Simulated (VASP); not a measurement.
# Density of states of ZrO₂

ZrO₂ (space group P4₂/nmc, No. 137), a = 3.603 Å and c = 5.229 Å. An r²SCAN calculation by VASP (8 × 8 × 6 k-points). The curves are smoothed (Gaussian, σ = 0.1 eV). Projections count the spheres around the atoms, so they don't add up to the total; percentages are shares of the projected part. Zero is the top of the valence band.

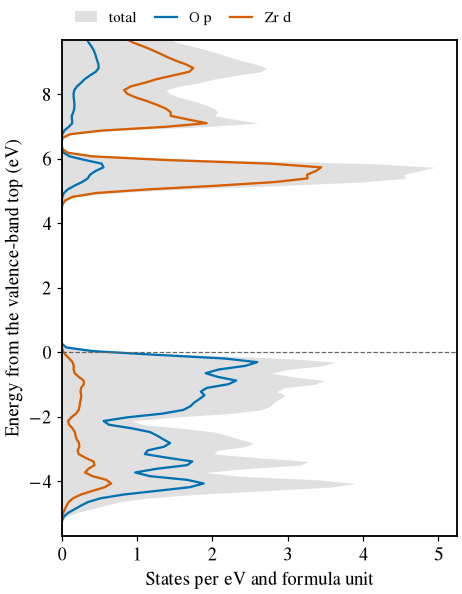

**What are the lowest empty states made of?** Mostly Zr d (87 %) with O p (11 %), counted over 1.5 eV from the edge.

**How wide is the gap?** About 4.6 eV.

**Where in the plot is the highest peak of filled states, and what makes it?** Near −4.1 eV; mainly O p (71 %) with Zr d (25 %).

**What are the highest filled states made of?** Mainly O p (90 %), counted over the uppermost 1 eV.

r²SCAN as a rule gives too small a gap. Pure ZrO₂ takes this form only at high temperature.

The run (VASP, SCF and DOS, r2SCAN, ZrO2, 6 atoms, k-mesh 8×8×6, cutoff 520 eV) took 2.1 min on 4 MPI ranks of Intel Xeon Platinum 8259CL at 2.50GHz (Skylake/Cascade Lake), shared host.
